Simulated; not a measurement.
# LaAuSb: density of states by element and shell

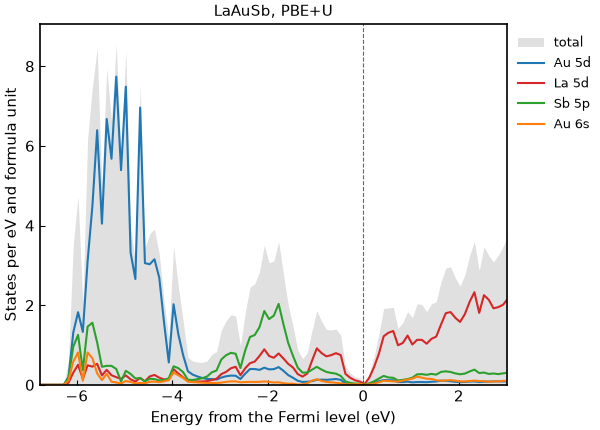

LaAuSb, hexagonal, space group P6₃/mmc (No. 194); a = 4.638 Å and c = 16.831 Å. Computed with PBE+U (a plane-wave cutoff of 420 eV and 12 × 12 × 2 k-points); the density of states was taken on 12 × 12 × 4 k-points. An effective U acts on La f (6 eV). Zero is the Fermi level.

At the Fermi level the density of states is 0.078 states per eV and formula unit, a mix of La 5d (59 %) and Sb 5p (14 %). So few states mark a semimetal, or a semiconductor whose gap PBE closes. Between −6.2 and −0.1 eV lie 9.4 filled Au 5d states per atom, on average at −4.8 eV.

Spin–orbit coupling is left out; it splits the Au 5d level in two, over 1 eV apart.

Run time: 5.4 min on 4 threads of Arm Neoverse N1, shared host (SCF, bands and DOS, PBE+U, LaSbAu, 12 atoms, k-mesh 12×12×2, cutoff 420 eV, dense mesh 12×12×4).
